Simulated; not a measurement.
## LiTi₁₂O₂₄ (charge +1): geometry relaxation (part 1 of 3)

System: LiTi₁₂O₂₄ (defect cell, 37 atoms in the cell, total charge +1).
Method: DFT PBE, scalar-relativistic, plane waves, PAW, no spin polarisation.

The structure derives from a Materials Project entry. It belongs to a series of runs on one base structure; here: Li interstitial, charge +1, atoms relaxed.

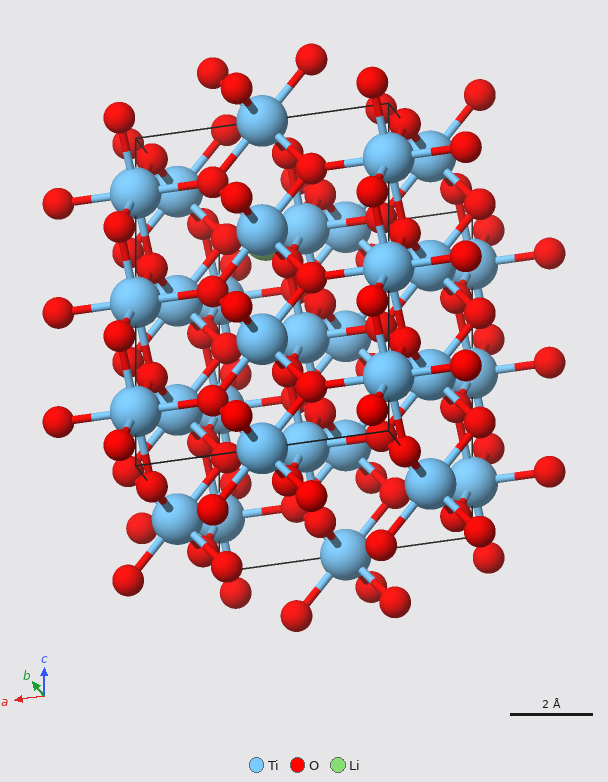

**Figure 1.** The input geometry (ball-and-stick view of the cell of the calculation, seen at an oblique angle; bonded neighbours outside the cell are drawn too). Near neighbours in the crystal (not all of them lie inside the picture): Ti has 6 O at 1.96 to 2.00 Å; O has 3 Ti at 1.96 to 2.00 Å; O has 1 Li at 1.71 to 1.96 Å and 3 Ti at 1.96 to 2.00 Å; Li has 4 O at 1.71 to 1.96 Å.

The input:
```yaml
crystal:
  lattice:
    - [-4.6433174325, -4.6433174325, 0.0]
    - [-4.6433174325, 4.6433174325, 0.0]
    - [0.0, 0.0, -8.8916049598]
  atoms:
    - { symbol: Ti, position: [0.0, 0.5, 0.3333333333] }
    - { symbol: Ti, position: [0.0, 0.5, 0.0] }
    - { symbol: Ti, position: [0.0, 0.5, 0.6666666667] }
    - { symbol: Ti, position: [0.5, 0.0, 0.3333333333] }
    - { symbol: Ti, position: [0.5, 0.0, 0.0] }
    - { symbol: Ti, position: [0.5, 0.0, 0.6666666667] }
    - { symbol: Ti, position: [0.5, 0.5, 0.5] }
    - { symbol: Ti, position: [0.5, 0.5, 0.1666666667] }
    - { symbol: Ti, position: [0.5, 0.5, 0.8333333333] }
    - { symbol: Ti, position: [0.0, 0.0, 0.5] }
    - { symbol: Ti, position: [0.0, 0.0, 0.1666666667] }
    - { symbol: Ti, position: [0.0, 0.0, 0.8333333333] }
    - { symbol: O, position: [0.8051285201, 0.5, 0.5] }
    - { symbol: O, position: [0.8051285201, 0.5, 0.1666666667] }
    - { symbol: O, position: [0.8051285201, 0.5, 0.8333333333] }
    - { symbol: O, position: [0.3051285201, 0.0, 0.5] }
    - { symbol: O, position: [0.3051285201, 0.0, 0.1666666667] }
    - { symbol: O, position: [0.3051285201, 0.0, 0.8333333333] }
    - { symbol: O, position: [0.0, 0.1948714799, 0.6666666667] }
    - { symbol: O, position: [0.0, 0.1948714799, 0.3333333333] }
    - { symbol: O, position: [0.0, 0.1948714799, 1.0] }
    - { symbol: O, position: [0.5, 0.6948714799, 0.6666666667] }
    - { symbol: O, position: [0.5, 0.6948714799, 0.3333333333] }
    - { symbol: O, position: [0.5, 0.6948714799, 1.0] }
    - { symbol: O, position: [0.0, 0.8051285201, 0.3333333333] }
    - { symbol: O, position: [0.0, 0.8051285201, 0.0] }
    - { symbol: O, position: [0.0, 0.8051285201, 0.6666666667] }
    - { symbol: O, position: [0.5, 0.3051285201, 0.3333333333] }
    - { symbol: O, position: [0.5, 0.3051285201, 0.0] }
    - { symbol: O, position: [0.5, 0.3051285201, 0.6666666667] }
    - { symbol: O, position: [0.1948714799, 0.5, 0.5] }
    - { symbol: O, position: [0.1948714799, 0.5, 0.1666666667] }
    - { symbol: O, position: [0.1948714799, 0.5, 0.8333333333] }
    - { symbol: O, position: [0.6948714799, 0.0, 0.5] }
    - { symbol: O, position: [0.6948714799, 0.0, 0.1666666667] }
    - { symbol: O, position: [0.6948714799, 0.0, 0.8333333333] }
    - { symbol: Li, position: [0.7394507464, 0.2314230829, 0.9163713754] }
total_charge: 1
basis:
  ecutwfc: 420
  xc_grid: 2
kpoints:
  mp_grid: { grid: [2, 2, 2], shift: [0.5, 0.5, 0.5] }
hamiltonian:
  xc: pbe
scf:
  occupations: { method: gaussian, width: 0.02 }
output:
  forces: true
  stress: false
  eigenvalues: true
  write_density: true
  write_potential: true
  elf: true
  volumetric_format: npy
relax:
  adjacent_minimum: "off"
  f_tol: 0.02
  max_steps: 60
```

Hardware: 8 threads of Intel Xeon (Granite Rapids), 32 GiB of memory available, shared host.

Run as:
```bash
dft run input.yaml --threads 8 --pin off --max-ram 20480MiB --backend cpu --events-out ev --progress --plain --runs-dir out
```

Log:
```
Engine: dft, x86_64-unknown-linux-gnu
Pseudopotentials: kind: paw
Pseudopotential: Ti, paw, valence charge 12, recommended cutoff 420 eV (normal), Ti.paw
Pseudopotential: O, paw, valence charge 6, recommended cutoff 420 eV (normal), O.paw
Pseudopotential: Li, paw, valence charge 3, recommended cutoff 420 eV (normal), Li.paw
Functional definition: PBE
  parameter kappa = 0.804
  parameter beta = 0.06672455060314922
  exchange = pbe_x(kappa = kappa, mu = beta*pi^2/3)
  correlation = pbe_c(beta = beta)
Crystal: 37 atoms, lattice volume = 383.413 Å³
Basis set: ecut = 420 eV, 7537 PW (Γ), exchange–correlation on 90×90×120 points (8 copies of the dense FFT grid, shifted against one another)
Bands: 182, of which v1, the nominal top of the filled ones, is band 145 counted from 1 (144 counted from 0)
Symmetry: 1 space group operations
Space group: P1 (ITA 1), of the structure as read, at distance tolerance 7.3e-5 Å
k-points: 4 of 8 (time reversal used)
Non-local potential: Ti, projectors of the file, l = 0: 3, l = 1: 2, l = 2: 3, l = 3: 1
Non-local potential: O, projectors of the file, l = 0: 2, l = 1: 2, l = 2: 1
Non-local potential: Li, projectors of the file, l = 0: 3, l = 1: 2, l = 2: 1
PAW form: soft (Blöchl's): semilocal exchange-correlation on the pseudo side does not see the compensation charge
PAW one-centre angular grid: Ti, 590 points (default); XC on 64 Gauss nodes
PAW one-centre angular grid: O, 110 points (default); XC on 64 Gauss nodes
PAW one-centre angular grid: Li, 110 points (default); XC on 64 Gauss nodes
Initial density: superposition of atomic densities (neutral atoms scaled as one to the charged cell's electrons: chi_scale 0, normalization atom), corrected by the library's trained network
Initial wavefunctions: pseudopotential atomic-orbital guess
Functional: x = pbe(κ = 0.804, μ = 0.2195149727645171), c = pbe(β = 0.06672455060314922)
SCF iter   1: F=—  HF=-43880.021689 eV  |F-HF|=—  |Δ(HF+E_count)|=         —  Δρ=7.65e-3  dr2=2.43e-1  ethr=1.77e-3  ⟨swp⟩=6.0  Hψ=2716  notcnv=0  defer=24
preconditioner: auto → Resta (q_TF=auto, 2.604 Å⁻¹)  ε∞=9.0  [insulator: Δε(μ)=2.181 eV  Ē_g=9.302 eV  σ=0.020 eV  W_gap=1.00  n_scr=122 (ndim 8)  ℏωp=26.3 eV  f_vac=0.023  D(μ)=0.00/eV (n_scr^D=0)  ε∞_Penn≈9.0]
SCF iter   2: F=—  HF=-43879.979763 eV  |F-HF|=—  |Δ(HF+E_count)|=   4.19e-2  Δρ=4.51e-3  dr2=5.88e-2  ethr=8.38e-5  ⟨swp⟩=3.0  Hψ=1416  notcnv=0  defer=120
SCF iter   3: F=—  HF=-43879.973281 eV  |F-HF|=—  |Δ(HF+E_count)|=   6.48e-3  Δρ=1.64e-3  dr2=1.34e-2  ethr=2.03e-5  ⟨swp⟩=2.0  Hψ=924  notcnv=0  defer=120
SCF iter   4: F=—  HF=-43879.973183 eV  |F-HF|=—  |Δ(HF+E_count)|=   9.86e-5  Δρ=7.84e-4  dr2=3.29e-3  ethr=4.61e-6  ⟨swp⟩=2.0  Hψ=912  notcnv=0  defer=120
SCF iter   5: F=—  HF=-43879.972993 eV  |F-HF|=—  |Δ(HF+E_count)|=   1.90e-4  Δρ=2.75e-4  dr2=4.12e-4  ethr=1.14e-6  ⟨swp⟩=2.0  Hψ=923  notcnv=0  defer=120
SCF iter   6: F=—  HF=-43879.972989 eV  |F-HF|=—  |Δ(HF+E_count)|=   4.01e-6  Δρ=1.11e-4  dr2=7.06e-5  ethr=1.42e-7  ⟨swp⟩=2.0  Hψ=896  notcnv=0  defer=120
SCF iter   7: F=—  HF=-43879.973007 eV  |F-HF|=—  |Δ(HF+E_count)|=   1.79e-5  Δρ=5.32e-5  dr2=1.37e-5  ethr=2.43e-8  ⟨swp⟩=2.0  Hψ=992  notcnv=0  defer=120
SCF iter   8: F=-43879.973010 eV  HF=-43879.973009 eV  |F-HF|=4.07e-7  |Δ(HF+E_count)|=   2.54e-6  Δρ=1.88e-5  dr2=1.53e-6  ethr=3.45e-9  ⟨swp⟩=15.0  Hψ=6157  notcnv=0
SCF 1 converged in 8 iterations: F = -43879.973010 eV  dr2 = 1.53e-6
  greatest PAW one-centre occupation: 1.000 electrons in one spin orbital (limit 2), on the Li atom at site 36 (counted from 0), in its partial waves of l = 0
relax step   1: F+E_penalty+E_count = -43879.97300952 eV  Δ(F+E_penalty+E_count) = +0.000e0 eV  max|allowed force component| = 2.950e0 eV/Å  Δτ_max = 0.0000 Å  (8 SCF iters, dr2 threshold 1.00e-5 eV, accepted)
Initial density: handed on by an earlier stage of this run
Initial wavefunctions: those handed on with the density
iter 1 solved again at ethr=4.27e-5 eV; its pass at ethr=3.10e-3 eV (dr2=1.24e-1 eV) is discarded
SCF iter   1: F=—  HF=-43880.573956 eV  |F-HF|=—  |Δ(HF+E_count)|=         —  Δρ=6.92e-3  dr2=1.24e-1  ethr=4.27e-5  ⟨swp⟩=2.0  Hψ=2020  notcnv=0  defer=120
preconditioner: auto → Resta (q_TF=auto, 2.604 Å⁻¹)  ε∞=8.8  [insulator: Δε(μ)=2.418 eV  Ē_g=9.405 eV  σ=0.020 eV  W_gap=1.00  n_scr=122 (ndim 8)  ℏωp=26.3 eV  f_vac=0.025  D(μ)=0.00/eV (n_scr^D=0)  ε∞_Penn≈8.8]
SCF iter   2: F=—  HF=-43880.558854 eV  |F-HF|=—  |Δ(HF+E_count)|=   1.51e-2  Δρ=3.18e-3  dr2=1.73e-2  ethr=4.27e-5  ⟨swp⟩=2.0  Hψ=1000  notcnv=0  defer=120
SCF iter   3: F=—  HF=-43880.557741 eV  |F-HF|=—  |Δ(HF+E_count)|=   1.11e-3  Δρ=1.64e-3  dr2=5.63e-3  ethr=5.97e-6  ⟨swp⟩=2.0  Hψ=924  notcnv=0  defer=120
SCF iter   4: F=—  HF=-43880.557951 eV  |F-HF|=—  |Δ(HF+E_count)|=   2.10e-4  Δρ=5.56e-4  dr2=1.20e-3  ethr=1.94e-6  ⟨swp⟩=2.0  Hψ=1020  notcnv=0  defer=120
SCF iter   5: F=—  HF=-43880.557823 eV  |F-HF|=—  |Δ(HF+E_count)|=   1.28e-4  Δρ=2.03e-4  dr2=1.84e-4  ethr=4.15e-7  ⟨swp⟩=2.0  Hψ=896  notcnv=0  defer=120
SCF iter   6: F=-43880.557820 eV  HF=-43880.557833 eV  |F-HF|=1.33e-5  |Δ(HF+E_count)|=   1.00e-5  Δρ=8.92e-5  dr2=3.77e-5  ethr=3.45e-8  ⟨swp⟩=13.0  Hψ=5954  notcnv=0
SCF 2 converged in 6 iterations: F = -43880.557820 eV  dr2 = 3.77e-5
[... from here on the iterations of each SCF are left out, up to the last one ...]
relax step   2: F+E_penalty+E_count = -43880.55781962 eV  Δ(F+E_penalty+E_count) = -5.848e-1 eV  max|allowed force component| = 1.259e0 eV/Å  Δτ_max = 0.0675 Å  (6 SCF iters, dr2 threshold 1.00e-4 eV, accepted)
preconditioner: auto → Resta (q_TF=auto, 2.604 Å⁻¹)  ε∞=8.8  [insulator: Δε(μ)=2.447 eV  Ē_g=9.396 eV  σ=0.020 eV  W_gap=1.00  n_scr=122 (ndim 8)  ℏωp=26.3 eV  f_vac=0.024  D(μ)=0.00/eV (n_scr^D=0)  ε∞_Penn≈8.8]
SCF 3 converged in 6 iterations: F = -43880.737375 eV  dr2 = 3.53e-5
relax step   3: F+E_penalty+E_count = -43880.73737469 eV  Δ(F+E_penalty+E_count) = -1.796e-1 eV  max|allowed force component| = 3.319e-1 eV/Å  Δτ_max = 0.0605 Å  (6 SCF iters, dr2 threshold 9.91e-5 eV, accepted)
preconditioner: auto → Resta (q_TF=auto, 2.604 Å⁻¹)  ε∞=8.8  [insulator: Δε(μ)=2.465 eV  Ē_g=9.395 eV  σ=0.020 eV  W_gap=1.00  n_scr=122 (ndim 8)  ℏωp=26.3 eV  f_vac=0.024  D(μ)=0.00/eV (n_scr^D=0)  ε∞_Penn≈8.8]
SCF 4 converged in 7 iterations: F = -43880.769889 eV  dr2 = 7.27e-7
relax step   4: F+E_penalty+E_count = -43880.76988926 eV  Δ(F+E_penalty+E_count) = -3.251e-2 eV  max|allowed force component| = 2.793e-1 eV/Å  Δτ_max = 0.0219 Å  (7 SCF iters, dr2 threshold 7.65e-6 eV, accepted)
preconditioner: auto → Resta (q_TF=auto, 2.604 Å⁻¹)  ε∞=8.8  [insulator: Δε(μ)=2.482 eV  Ē_g=9.429 eV  σ=0.020 eV  W_gap=1.00  n_scr=122 (ndim 8)  ℏωp=26.3 eV  f_vac=0.023  D(μ)=0.00/eV (n_scr^D=0)  ε∞_Penn≈8.8]
SCF 5 converged in 8 iterations: F = -43880.853281 eV  dr2 = 2.67e-6
relax step   5: F+E_penalty+E_count = -43880.85328054 eV  Δ(F+E_penalty+E_count) = -8.339e-2 eV  max|allowed force component| = 2.926e-1 eV/Å  Δτ_max = 0.0949 Å  (8 SCF iters, dr2 threshold 5.42e-6 eV, accepted)
preconditioner: auto → Resta (q_TF=auto, 2.604 Å⁻¹)  ε∞=8.7  [insulator: Δε(μ)=2.516 eV  Ē_g=9.482 eV  σ=0.020 eV  W_gap=1.00  n_scr=122 (ndim 8)  ℏωp=26.3 eV  f_vac=0.023  D(μ)=0.00/eV (n_scr^D=0)  ε∞_Penn≈8.7]
SCF 6 converged in 7 iterations: F = -43880.915773 eV  dr2 = 1.03e-5
relax step   6: F+E_penalty+E_count = -43880.91577344 eV  Δ(F+E_penalty+E_count) = -6.249e-2 eV  max|allowed force component| = 8.521e-2 eV/Å  Δτ_max = 0.0952 Å  (7 SCF iters, dr2 threshold 6.07e-5 eV, accepted)
preconditioner: auto → Resta (q_TF=auto, 2.604 Å⁻¹)  ε∞=8.7  [insulator: Δε(μ)=2.559 eV  Ē_g=9.500 eV  σ=0.020 eV  W_gap=1.00  n_scr=122 (ndim 8)  ℏωp=26.3 eV  f_vac=0.023  D(μ)=0.00/eV (n_scr^D=0)  ε∞_Penn≈8.7]
SCF 7 converged in 8 iterations: F = -43880.929519 eV  dr2 = 5.04e-7
relax step   7: F+E_penalty+E_count = -43880.92951918 eV  Δ(F+E_penalty+E_count) = -1.375e-2 eV  max|allowed force component| = 4.704e-2 eV/Å  Δτ_max = 0.0324 Å  (8 SCF iters, dr2 threshold 6.16e-7 eV, accepted)
preconditioner: auto → Resta (q_TF=auto, 2.604 Å⁻¹)  ε∞=8.7  [insulator: Δε(μ)=2.557 eV  Ē_g=9.497 eV  σ=0.020 eV  W_gap=1.00  n_scr=122 (ndim 8)  ℏωp=26.3 eV  f_vac=0.023  D(μ)=0.00/eV (n_scr^D=0)  ε∞_Penn≈8.7]
SCF 8 converged in 9 iterations: F = -43880.928096 eV  dr2 = 4.20e-8
relax step   8: F+E_penalty+E_count = -43880.92809634 eV  Δ(F+E_penalty+E_count) = +1.423e-3 eV  max|allowed force component| = 7.476e-2 eV/Å  Δτ_max = 0.0294 Å  (9 SCF iters, rejected (line search))
SCF iter   1: F=—  HF=-43880.934518 eV  |F-HF|=—  |Δ(HF+E_count)|=         —  Δρ=1.89e-3  dr2=8.12e-3  ethr=3.12e-5  ⟨swp⟩=2.0  Hψ=1307  notcnv=0  defer=120
preconditioner: auto → Resta (q_TF=auto, 2.604 Å⁻¹)  ε∞=8.7  [insulator: Δε(μ)=2.566 eV  Ē_g=9.500 eV  σ=0.020 eV  W_gap=1.00  n_scr=122 (ndim 8)  ℏωp=26.3 eV  f_vac=0.023  D(μ)=0.00/eV (n_scr^D=0)  ε∞_Penn≈8.7]
SCF iter   2: F=—  HF=-43880.932967 eV  |F-HF|=—  |Δ(HF+E_count)|=   1.55e-3  Δρ=9.97e-4  dr2=2.29e-3  ethr=2.80e-6  ⟨swp⟩=1.0  Hψ=840  notcnv=0  defer=120
SCF iter   3: F=—  HF=-43880.932529 eV  |F-HF|=—  |Δ(HF+E_count)|=   4.38e-4  Δρ=4.71e-4  dr2=9.78e-4  ethr=7.88e-7  ⟨swp⟩=2.0  Hψ=1024  notcnv=0  defer=120
SCF iter   4: F=—  HF=-43880.932354 eV  |F-HF|=—  |Δ(HF+E_count)|=   1.75e-4  Δρ=9.97e-5  dr2=2.80e-5  ethr=3.37e-7  ⟨swp⟩=2.0  Hψ=896  notcnv=0  defer=120
SCF iter   5: F=—  HF=-43880.931718 eV  |F-HF|=—  |Δ(HF+E_count)|=   6.36e-4  Δρ=5.94e-5  dr2=1.19e-5  ethr=9.64e-9  ⟨swp⟩=2.0  Hψ=1188  notcnv=0  defer=120
SCF iter   6: F=—  HF=-43880.931716 eV  |F-HF|=—  |Δ(HF+E_count)|=   1.24e-6  Δρ=1.93e-5  dr2=1.15e-6  ethr=4.11e-9  ⟨swp⟩=2.0  Hψ=908  notcnv=0  defer=120
SCF iter   7: F=—  HF=-43880.931717 eV  |F-HF|=—  |Δ(HF+E_count)|=   2.48e-7  Δρ=9.25e-6  dr2=3.16e-7  ethr=3.96e-10  ⟨swp⟩=2.0  Hψ=927  notcnv=0  defer=120
SCF iter   8: F=-43880.931717 eV  HF=-43880.931717 eV  |F-HF|=2.83e-8  |Δ(HF+E_count)|=   4.64e-8  Δρ=4.52e-6  dr2=7.75e-8  ethr=3.45e-11  ⟨swp⟩=14.0  Hψ=4883  notcnv=0
SCF 9 converged in 8 iterations: F = -43880.931717 eV  dr2 = 7.75e-8
relax step   9: F+E_penalty+E_count = -43880.93171656 eV  Δ(F+E_penalty+E_count) = -2.197e-3 eV  max|allowed force component| = 6.083e-3 eV/Å  Δτ_max = 0.0133 Å  (8 SCF iters, accepted)
```

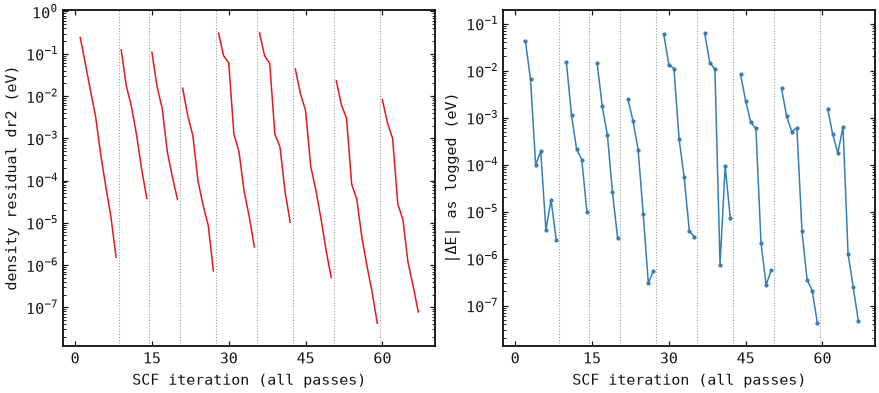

**Figure 2.** Convergence of the self-consistent field: density residual dr2 and size of the energy change against the SCF iteration. The dotted lines part the SCF passes of the relaxation: geometry steps, rejected trials and re-solves on a re-selected basis. The 9 passes take 6 to 9 iterations each, 67 in all.

The PBE relaxation behind this (37 atoms in its input) needed 32 s (wall time) on 8 threads of Intel Xeon 6975P-C (Granite Rapids). The machine was shared, and the program was a development build.
